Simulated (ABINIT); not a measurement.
# BaSi₂: phonon dispersion

BaSi₂ (space group P3̄m1, No. 164), with a = 4.045 Å and c = 5.192 Å. Frequencies computed with PBEsol in ABINIT from force constants that density-functional perturbation theory gave on 3 × 3 × 2 wavevectors (a plane-wave cutoff of 585 eV and 12 × 12 × 8 k-points), at the computed lattice constants. Acoustic and optical branches have colours of their own. The density of states is smoothed a little.

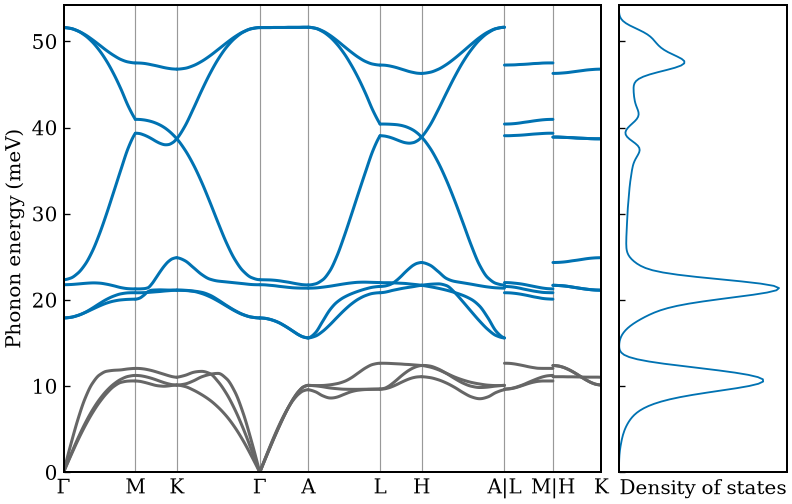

A gap from 12.7 to 15.6 meV parts the acoustic from the optical branches. Half of the modes lie below 21.1 meV. Next to Γ, towards M, the slopes of the three acoustic branches are 3.2, 3.4 and 5.4 km/s; these are the speeds of sound in that direction.

```
point                                     frequencies (meV)
    Γ            0.0 (3×), 17.9 (2×), 21.8, 22.4, 51.6 (2×)
    M  10.6, 11.2, 12.1, 20.1, 20.8, 21.3, 39.4, 41.0, 47.5
    K     10.1 (2×), 11.0, 21.1 (2×), 24.9, 38.7 (2×), 46.8
    A      9.6, 10.1 (2×), 15.6 (2×), 21.4, 21.7, 51.7 (2×)
    L    9.6 (2×), 12.7, 20.8, 21.6, 22.0, 39.1, 40.4, 47.3
    H     11.1, 12.4 (2×), 21.7 (2×), 24.4, 38.9 (2×), 46.3
```

Wall times in the study that this comes from, which may hold more runs than are used here (ABINIT, PBEsol, BaSi2, 3 atoms, k-mesh 12×12×8, cutoff 21.5 Ha), on shared hosts:

| run | q-mesh | hardware | wall time |
| --- | --- | --- | --- |
| single point | – | 16 MPI ranks of Arm Neoverse V1 | 13 s |
| phonons by linear response | 3×3×2 | 16 MPI ranks of Arm Neoverse V1 | 26 min |
| phonon dispersion | 3×3×2 | 1 thread of Arm Neoverse V1 | 0.52 s |

Each time is that of one step. Some steps read the files of earlier runs, which need not all be listed here.
